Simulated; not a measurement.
# Run report: C3H3F5, molecular dynamics

System: C3H3F5, SMILES FCC(F)(F)C(F)F.
Method: RKS PBE/6-31G*.

The geometry comes from this level: PBE0-D4/def2-TZVP. Figures and captions count atoms from 1; the log counts them from 0 in places.

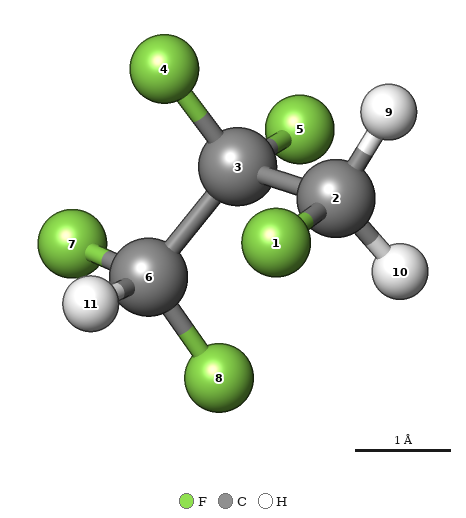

**Figure 1.** The structure as given in the input (ball-and-stick view, seen at a tilt; atoms are numbered from 1 in the order of the input). Bond lengths as drawn: C–C 1.51 to 1.53 Å, C–F 1.34 to 1.37 Å and C–H 1.09 Å.

Summary

```csv
quantity,value
outcome,finished
mean temperature over the second half,253 K
trajectory,"30 steps, 30 fs"
ensemble,nve
temperature in the input,500 K
time step,1 fs
potential energy (last step),−16726.3321 eV
SCF solution under orbital rotations (last step),stable
largest force (length of the vector) (last step),2.739 eV/Å
dipole moment (last step),1.08 D
hardware,"4 threads of Arm Neoverse V1, 23 GiB of memory available, shared host"
wall time,45 s (CPU time 2.8 min)
peak memory,0.59 GiB
```

Notes

So short a trajectory is not equilibrated.

Input file
```yaml
crystal:
  periodic: [false, false, false]
  atoms:
    - {symbol: F, position_ang: [0.560308, -1.691241, 0.918604]}
    - {symbol: C, position_ang: [1.079831, -0.768370, 0.045573]}
    - {symbol: C, position_ang: [0.266381, 0.506141, 0.119103]}
    - {symbol: F, position_ang: [0.396165, 1.070423, 1.340677]}
    - {symbol: F, position_ang: [0.762985, 1.366231, -0.794649]}
    - {symbol: C, position_ang: [-1.230849, 0.299478, -0.129149]}
    - {symbol: F, position_ang: [-1.848211, 1.491476, -0.160066]}
    - {symbol: F, position_ang: [-1.395220, -0.299686, -1.328620]}
    - {symbol: H, position_ang: [2.110081, -0.539173, 0.328108]}
    - {symbol: H, position_ang: [1.042239, -1.169084, -0.968988]}
    - {symbol: H, position_ang: [-1.678310, -0.323296, 0.649908]}
basis:
  gaussian: {orbitals: "6-31G*"}
hamiltonian: {xc: {name: PBE}}
md: {timestep: 1 fs, n_steps: 30, ensemble: nve, temperature: 500, initial_velocities: maxwell_boltzmann, seed: 505}
```

Launch command:
```bash
dft run in.yaml --threads 4 --pin off --events-out ev --progress --plain --max-ram 11315MiB
```

Output
```
Functional definition: PBE
  name "PBE"
  cite "Perdew, Burke & Ernzerhof, Phys. Rev. Lett. 77, 3865 (1996) doi:10.1103/PhysRevLett.77.3865"
  parent pbe
  parameter kappa = 0.804
  parameter beta = 0.06672455060314922
  exchange = pbe_x(kappa = kappa, mu = beta*pi^2/3)
  correlation = pbe_c(beta = beta)
1261 factors; their error is unknown
mean field evaluation 1: about -16723.6702 eV, gradient 4.3e1 eV
mean field evaluation 2: about -16722.2771 eV, gradient 5.3e1 eV
mean field evaluation 4: about -16726.6790 eV, gradient 2.8e0 eV
mean field evaluation 8: about -16726.6919 eV, gradient 7.2e-2 eV
mean field evaluation 16: about -16726.5816 eV, gradient 6.0e-4 eV
mean field -16726.58163704 eV, -614.6905374770 hartree, gradient 2.5e-5 eV, S^2 0.000000; 0 other end points of the search recorded, 0 dependent functions left out
the calculation of the forces begins
reference -16726.58165273 eV, -614.6905380538 hartree; 33, 33 occupied and 93, 93 virtual orbitals, 1261 factors
md step     0: t =     0.00 fs  T =   500.0 K  F+E_penalty+E_count = -16726.58163704 eV  E_kin = 0.581670 eV  conserved = -16725.99996705 eV  (29 SCF iters)
these checks for a lower state are left out or cut short: starts, cluster_reference, orbital_swaps, neighbouring_geometries, increment
1261 factors; their error is unknown
mean field -16726.55284622 eV, -614.6894794338 hartree, gradient 9.0e-6 eV, S^2 0.000000; 0 other end points of the search recorded, 0 dependent functions left out
the calculation of the forces begins
reference -16726.55286186 eV, -614.6894800086 hartree; 33, 33 occupied and 93, 93 virtual orbitals, 1261 factors
md step     1: t =     1.00 fs  T =   476.6 K  F+E_penalty+E_count = -16726.55284622 eV  E_kin = 0.554481 eV  conserved = -16725.99836544 eV  (30 SCF iters)
[... from here on the SCF iterations and repeated set-up lines of each step are left out, up to the last step ...]
md step     2: t =     2.00 fs  T =   427.1 K  F+E_penalty+E_count = -16726.49279836 eV  E_kin = 0.496889 eV  conserved = -16725.99590900 eV  (30 SCF iters)
md step     3: t =     3.00 fs  T =   379.6 K  F+E_penalty+E_count = -16726.43714300 eV  E_kin = 0.441594 eV  conserved = -16725.99554864 eV  (30 SCF iters)
md step     4: t =     4.00 fs  T =   341.0 K  F+E_penalty+E_count = -16726.39302926 eV  E_kin = 0.396716 eV  conserved = -16725.99631294 eV  (30 SCF iters)
md step     5: t =     5.00 fs  T =   303.9 K  F+E_penalty+E_count = -16726.34984149 eV  E_kin = 0.353499 eV  conserved = -16725.99634265 eV  (30 SCF iters)
md step     6: t =     6.00 fs  T =   266.9 K  F+E_penalty+E_count = -16726.30608594 eV  E_kin = 0.310488 eV  conserved = -16725.99559820 eV  (31 SCF iters)
md step     7: t =     7.00 fs  T =   239.6 K  F+E_penalty+E_count = -16726.27319569 eV  E_kin = 0.278740 eV  conserved = -16725.99445611 eV  (30 SCF iters)
md step     8: t =     8.00 fs  T =   236.8 K  F+E_penalty+E_count = -16726.26917416 eV  E_kin = 0.275460 eV  conserved = -16725.99371388 eV  (31 SCF iters)
md step     9: t =     9.00 fs  T =   265.7 K  F+E_penalty+E_count = -16726.30408961 eV  E_kin = 0.309148 eV  conserved = -16725.99494195 eV  (31 SCF iters)
md step    10: t =    10.00 fs  T =   310.3 K  F+E_penalty+E_count = -16726.35863285 eV  E_kin = 0.361013 eV  conserved = -16725.99761966 eV  (30 SCF iters)
md step    11: t =    11.00 fs  T =   339.8 K  F+E_penalty+E_count = -16726.39391280 eV  E_kin = 0.395356 eV  conserved = -16725.99855658 eV  (30 SCF iters)
md step    12: t =    12.00 fs  T =   343.6 K  F+E_penalty+E_count = -16726.39639602 eV  E_kin = 0.399729 eV  conserved = -16725.99666727 eV  (30 SCF iters)
md step    13: t =    13.00 fs  T =   341.2 K  F+E_penalty+E_count = -16726.39206642 eV  E_kin = 0.396895 eV  conserved = -16725.99517160 eV  (31 SCF iters)
md step    14: t =    14.00 fs  T =   348.5 K  F+E_penalty+E_count = -16726.40170757 eV  E_kin = 0.405389 eV  conserved = -16725.99631883 eV  (30 SCF iters)
md step    15: t =    15.00 fs  T =   354.0 K  F+E_penalty+E_count = -16726.40967639 eV  E_kin = 0.411846 eV  conserved = -16725.99783085 eV  (30 SCF iters)
md step    16: t =    16.00 fs  T =   339.9 K  F+E_penalty+E_count = -16726.39318169 eV  E_kin = 0.395406 eV  conserved = -16725.99777614 eV  (30 SCF iters)
md step    17: t =    17.00 fs  T =   305.3 K  F+E_penalty+E_count = -16726.35170170 eV  E_kin = 0.355140 eV  conserved = -16725.99656208 eV  (30 SCF iters)
md step    18: t =    18.00 fs  T =   265.5 K  F+E_penalty+E_count = -16726.30390132 eV  E_kin = 0.308834 eV  conserved = -16725.99506707 eV  (30 SCF iters)
md step    19: t =    19.00 fs  T =   239.3 K  F+E_penalty+E_count = -16726.27291722 eV  E_kin = 0.278390 eV  conserved = -16725.99452742 eV  (49 SCF iters)
md step    20: t =    20.00 fs  T =   232.5 K  F+E_penalty+E_count = -16726.26639348 eV  E_kin = 0.270498 eV  conserved = -16725.99589540 eV  (30 SCF iters)
md step    21: t =    21.00 fs  T =   229.3 K  F+E_penalty+E_count = -16726.26437971 eV  E_kin = 0.266733 eV  conserved = -16725.99764671 eV  (30 SCF iters)
md step    22: t =    22.00 fs  T =   211.1 K  F+E_penalty+E_count = -16726.24267411 eV  E_kin = 0.245590 eV  conserved = -16725.99708374 eV  (30 SCF iters)
md step    23: t =    23.00 fs  T =   185.5 K  F+E_penalty+E_count = -16726.21046034 eV  E_kin = 0.215835 eV  conserved = -16725.99462511 eV  (30 SCF iters)
md step    24: t =    24.00 fs  T =   179.5 K  F+E_penalty+E_count = -16726.20276739 eV  E_kin = 0.208864 eV  conserved = -16725.99390378 eV  (31 SCF iters)
md step    25: t =    25.00 fs  T =   201.7 K  F+E_penalty+E_count = -16726.23028540 eV  E_kin = 0.234605 eV  conserved = -16725.99567992 eV  (31 SCF iters)
md step    26: t =    26.00 fs  T =   232.7 K  F+E_penalty+E_count = -16726.26782564 eV  E_kin = 0.270696 eV  conserved = -16725.99712943 eV  (30 SCF iters)
md step    27: t =    27.00 fs  T =   253.7 K  F+E_penalty+E_count = -16726.29229885 eV  E_kin = 0.295176 eV  conserved = -16725.99712284 eV  (30 SCF iters)
md step    28: t =    28.00 fs  T =   263.0 K  F+E_penalty+E_count = -16726.30227539 eV  E_kin = 0.305981 eV  conserved = -16725.99629419 eV  (30 SCF iters)
md step    29: t =    29.00 fs  T =   271.0 K  F+E_penalty+E_count = -16726.31061835 eV  E_kin = 0.315300 eV  conserved = -16725.99531831 eV  (30 SCF iters)
these checks for a lower state are left out or cut short: starts, cluster_reference, orbital_swaps, neighbouring_geometries, increment
1261 factors; their error is unknown
mean field evaluation 256: about -16726.3321 eV, gradient 1.0e-5 eV
mean field -16726.33211246 eV, -614.6813676180 hartree, gradient 1.0e-5 eV, S^2 0.000000; 0 other end points of the search recorded, 0 dependent functions left out
the calculation of the forces begins
reference -16726.33212849 eV, -614.6813682067 hartree; 33, 33 occupied and 93, 93 virtual orbitals, 1261 factors
1261 factors; their error is unknown
mean field -16726.33211246 eV, -614.6813676180 hartree, gradient 1.0e-5 eV, S^2 0.000000; 1 other end points of the search recorded, 0 dependent functions left out
the calculation of the forces begins
reference -16726.33212849 eV, -614.6813682067 hartree; 33, 33 occupied and 93, 93 virtual orbitals, 1261 factors
md step    30: t =    30.00 fs  T =   289.5 K  F+E_penalty+E_count = -16726.33211246 eV  E_kin = 0.336809 eV  conserved = -16725.99530395 eV  (48 SCF iters)
```

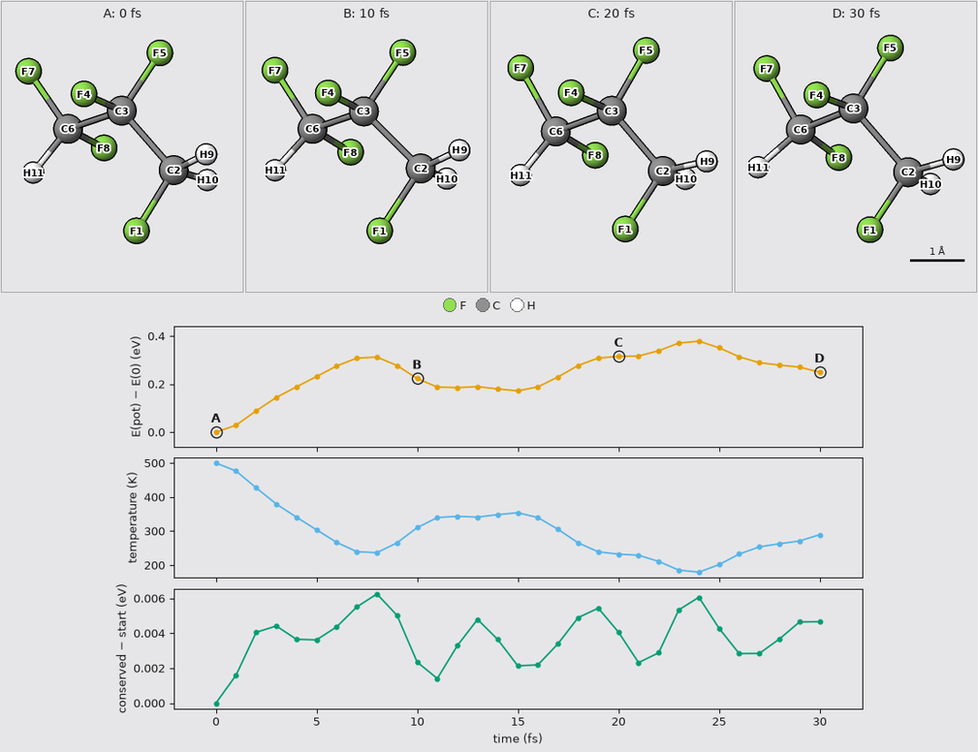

**Figure 2.** Frames of the molecular dynamics (ball-and-stick, seen at a tilt) above the curves, on which the letters mark them. The trajectory kept here has 31 frames over 30 fs. The temperature starts at 500 K, ranges from 180 to 500 K and averages 253 K over the second half. The potential energy ends 0.250 eV above its first value. The conserved quantity stays within 0.0063 eV. After an unweighted best fit of the last frame on the first, the root-mean-square displacement is 0.16 Å.

```
Total energy: -16726.33212849 eV, -614.6813682067 hartree
Atom 0 at     0.532545    -1.671885     0.876121 Å, force    -0.259836    -0.761736     0.856421 eV/Å
Atom 1 at     0.999817    -0.819073    -0.075903 Å, force     1.731510     1.898566     0.948458 eV/Å
Atom 2 at     0.269630     0.563283     0.167044 Å, force     0.285325    -1.575774    -0.957818 eV/Å
Atom 3 at     0.438076     1.061884     1.433713 Å, force    -0.043800    -0.303524    -0.566389 eV/Å
Atom 4 at     0.749685     1.478395    -0.754189 Å, force    -0.269660    -0.332796     0.498949 eV/Å
Atom 5 at    -1.247026     0.300515    -0.122399 Å, force     0.198900     0.559568     0.926404 eV/Å
Atom 6 at    -1.801057     1.527784    -0.259434 Å, force    -0.552475     0.565460    -0.695239 eV/Å
Atom 7 at    -1.362513    -0.459735    -1.258270 Å, force    -0.186960     0.393241    -0.111826 eV/Å
Atom 8 at     2.142026    -0.712532    -0.011979 Å, force    -1.175032     0.009702     0.091334 eV/Å
Atom 9 at     0.740243    -1.209769    -1.037595 Å, force    -0.203853    -0.097227    -1.087272 eV/Å
Atom 10 at    -1.821960    -0.184002     0.685965 Å, force     0.475879    -0.355481     0.096979 eV/Å
Dipole moment:     0.082059    -0.207617    -0.031791 e Å
```

Trajectory as extended XYZ (Å, eV, eV/Å), 9 of the 31 frames kept, from step=0 to step=30
```
11
Properties=species:S:1:pos:R:3:forces:R:3 step=0 time_fs=0.0 energy=-16726.58164 temperature=500.0
F     0.5603   -1.6912    0.9186   -0.3252  -0.5041   0.5008
C     1.0798   -0.7684    0.0456    0.0880   0.1013  -0.1205
C     0.2664    0.5061    0.1191   -0.2700  -0.5308  -0.0877
F     0.3962    1.0704    1.3407    0.0769   0.3452   0.9343
F     0.7630    1.3662   -0.7946    0.3447   0.6201  -0.7624
C    -1.2308    0.2995   -0.1291    0.2085  -0.2085   0.3839
F    -1.8482    1.4915   -0.1601   -0.4045   0.9092   0.0604
F    -1.3952   -0.2997   -1.3286   -0.0521  -0.5154  -0.8507
H     2.1101   -0.5392    0.3281    0.4133   0.1105   0.0312
H     1.0422   -1.1691   -0.9690    0.0400  -0.0849  -0.4063
H    -1.6783   -0.3233    0.6499   -0.1196  -0.2427   0.3170
11
Properties=species:S:1:pos:R:3:forces:R:3 step=4 time_fs=4.0 energy=-16726.39303 temperature=341.0
F     0.5446   -1.6914    0.9233    0.6600   0.3174  -0.4075
C     1.0812   -0.7590   -0.0024   -1.2575  -0.7450  -0.1575
C     0.2501    0.5201    0.1642    0.7733  -1.5909  -2.5725
F     0.4010    1.0744    1.3365    0.2309   0.8672   2.4758
F     0.7591    1.3689   -0.7744    0.2383   0.8188  -0.7276
C    -1.2108    0.3146   -0.1165   -1.3032  -1.3023  -0.0004
F    -1.8342    1.4898   -0.1691   -0.5097   1.4887  -0.2545
F    -1.3925   -0.3337   -1.3379    0.3160   0.2024   0.5985
H     2.1195   -0.4930    0.2048    0.4292  -0.2489   0.2603
H     0.9702   -1.1880   -1.0504    0.1140   0.5466   0.9743
H    -1.7144   -0.2586    0.6888    0.3088  -0.3540  -0.1888
11
Properties=species:S:1:pos:R:3:forces:R:3 step=8 time_fs=8.0 energy=-16726.26917 temperature=236.8
F     0.5338   -1.6893    0.9250    1.0180   0.6090  -0.9881
C     1.0694   -0.7571   -0.0488    0.2519   0.2251   2.8130
C     0.2434    0.5155    0.1789    1.4154  -1.0052  -2.6384
F     0.4076    1.0847    1.3511    0.1536   0.4331   2.0465
F     0.7571    1.3779   -0.7601    0.0633   0.6969  -0.6285
C    -1.2064    0.3144   -0.1041   -1.7498  -1.2266  -0.5346
F    -1.8241    1.4996   -0.1799   -0.3509   1.0105  -0.2837
F    -1.3875   -0.3663   -1.3427    0.3891   0.6413   1.3337
H     2.1754   -0.4852    0.1182   -1.2424  -0.6648   0.0804
H     0.9100   -1.1459   -1.0313   -0.1659  -0.3675  -0.9518
H    -1.7109   -0.2482    0.7062    0.2177  -0.3517  -0.2486
11
Properties=species:S:1:pos:R:3:forces:R:3 step=11 time_fs=11.0 energy=-16726.39391 temperature=339.8
F     0.5310   -1.6846    0.9213    0.9817   0.5979  -1.0670
C     1.0605   -0.7555   -0.0642   -1.3822  -0.8114   1.5948
C     0.2496    0.5032    0.1680    1.0474   0.2382  -1.3047
F     0.4134    1.0950    1.3730   -0.0160  -0.3418   0.6815
F     0.7560    1.3885   -0.7527   -0.0068   0.4886  -0.5564
C    -1.2172    0.3040   -0.0989   -0.8911  -0.4712  -1.1463
F    -1.8186    1.5124   -0.1895   -0.1847   0.1876  -0.1269
F    -1.3817   -0.3875   -1.3396    0.2146   0.7762   1.3874
H     2.1183   -0.5401    0.0642    0.4953  -0.1920   0.3725
H     0.8544   -1.1338   -1.0730   -0.0024  -0.0909  -0.0139
H    -1.6862   -0.2753    0.6955   -0.2557  -0.3812   0.1790
11
Properties=species:S:1:pos:R:3:forces:R:3 step=15 time_fs=15.0 energy=-16726.40968 temperature=354.0
F     0.5338   -1.6744    0.9090    0.4892   0.2601  -0.7472
C     1.0333   -0.7633   -0.0687   -0.4305  -1.4707   0.2159
C     0.2681    0.4909    0.1407   -0.1911   1.6634   0.6351
F     0.4210    1.1057    1.4062   -0.1518  -1.1421  -0.9199
F     0.7546    1.4059   -0.7468   -0.0045   0.2004  -0.5051
C    -1.2407    0.2848   -0.1037    0.1519  -0.0129  -0.5323
F    -1.8124    1.5303   -0.2031   -0.0718  -0.8609   0.0450
F    -1.3727   -0.4104   -1.3261   -0.1542   0.7522   0.9099
H     2.1138   -0.6362    0.0393    0.2501   0.0620   0.1859
H     0.7857   -1.1251   -1.1138    0.2893   0.1328   0.9140
H    -1.6826   -0.3483    0.6950   -0.1764   0.4158  -0.2013
11
Properties=species:S:1:pos:R:3:forces:R:3 step=19 time_fs=19.0 energy=-16726.27292 temperature=239.3
F     0.5403   -1.6624    0.8911   -0.3548  -0.5911   0.2165
C     1.0020   -0.7878   -0.0675    2.3841   0.0530   1.2353
C     0.2845    0.4984    0.1208   -1.0555   1.5623   1.8077
F     0.4274    1.1075    1.4323   -0.1731  -1.3841  -1.7318
F     0.7531    1.4250   -0.7451    0.0426   0.0528  -0.4800
C    -1.2622    0.2663   -0.1157    1.1566   1.0032   0.0356
F    -1.8069    1.5415   -0.2165   -0.1374  -1.3339   0.0119
F    -1.3649   -0.4273   -1.3054   -0.4361   0.4698   0.0498
H     2.1400   -0.7206    0.0417   -1.1400   0.2488  -0.1756
H     0.7508   -1.1108   -1.0575   -0.0954  -0.5953  -0.9789
H    -1.7088   -0.3684    0.6737   -0.1911   0.5146   0.0098
11
Properties=species:S:1:pos:R:3:forces:R:3 step=22 time_fs=22.0 energy=-16726.24267 temperature=211.1
F     0.5438   -1.6562    0.8784   -0.9188  -1.3715   1.2461
C     0.9952   -0.8072   -0.0587    0.4835   0.8303  -0.8928
C     0.2888    0.5171    0.1201   -1.1134   0.4646   1.8383
F     0.4312    1.1017    1.4432   -0.1658  -1.2561  -1.8787
F     0.7522    1.4397   -0.7463    0.0481   0.0380  -0.3731
C    -1.2694    0.2600   -0.1247    1.5464   1.8184   0.3086
F    -1.8035    1.5431   -0.2265   -0.2406  -1.1997  -0.1472
F    -1.3613   -0.4373   -1.2892   -0.5363   0.2221  -0.5163
H     2.0682   -0.7610    0.0305    0.9543   0.4357  -0.0453
H     0.7235   -1.1457   -1.0763    0.1689  -0.1055   0.0405
H    -1.7469   -0.3329    0.6561   -0.2263   0.1237   0.4199
11
Properties=species:S:1:pos:R:3:forces:R:3 step=26 time_fs=26.0 energy=-16726.26783 temperature=232.7
F     0.5419   -1.6577    0.8706   -0.9832  -1.6478   1.7673
C     0.9919   -0.8233   -0.0579    0.9116   1.5952  -1.8149
C     0.2826    0.5458    0.1385   -0.5543  -0.9317   0.8557
F     0.4352    1.0852    1.4445   -0.1493  -0.8598  -1.5533
F     0.7513    1.4594   -0.7503   -0.0760  -0.0869   0.0073
C    -1.2631    0.2711   -0.1316    0.7199   1.4518   1.3980
F    -1.8007    1.5372   -0.2411   -0.3813  -0.4633  -0.4691
F    -1.3601   -0.4492   -1.2712   -0.4510   0.1282  -0.6737
H     2.0894   -0.7589    0.0095    0.1705   0.3012  -0.0157
H     0.7123   -1.1993   -1.0872    0.3246   0.3807   0.6350
H    -1.8151   -0.2644    0.6751    0.4686   0.1323  -0.1366
11
Properties=species:S:1:pos:R:3:forces:R:3 step=30 time_fs=30.0 energy=-16726.33211 temperature=289.5
F     0.5325   -1.6719    0.8761   -0.2598  -0.7617   0.8564
C     0.9998   -0.8191   -0.0759    1.7315   1.8986   0.9485
C     0.2696    0.5633    0.1670    0.2853  -1.5758  -0.9578
F     0.4381    1.0619    1.4337   -0.0438  -0.3035  -0.5664
F     0.7497    1.4784   -0.7542   -0.2697  -0.3328   0.4989
C    -1.2470    0.3005   -0.1224    0.1989   0.5596   0.9264
F    -1.8011    1.5278   -0.2594   -0.5525   0.5655  -0.6952
F    -1.3625   -0.4597   -1.2583   -0.1870   0.3932  -0.1118
H     2.1420   -0.7125   -0.0120   -1.1750   0.0097   0.0913
H     0.7402   -1.2098   -1.0376   -0.2039  -0.0972  -1.0873
H    -1.8220   -0.1840    0.6860    0.4759  -0.3555   0.0970
```
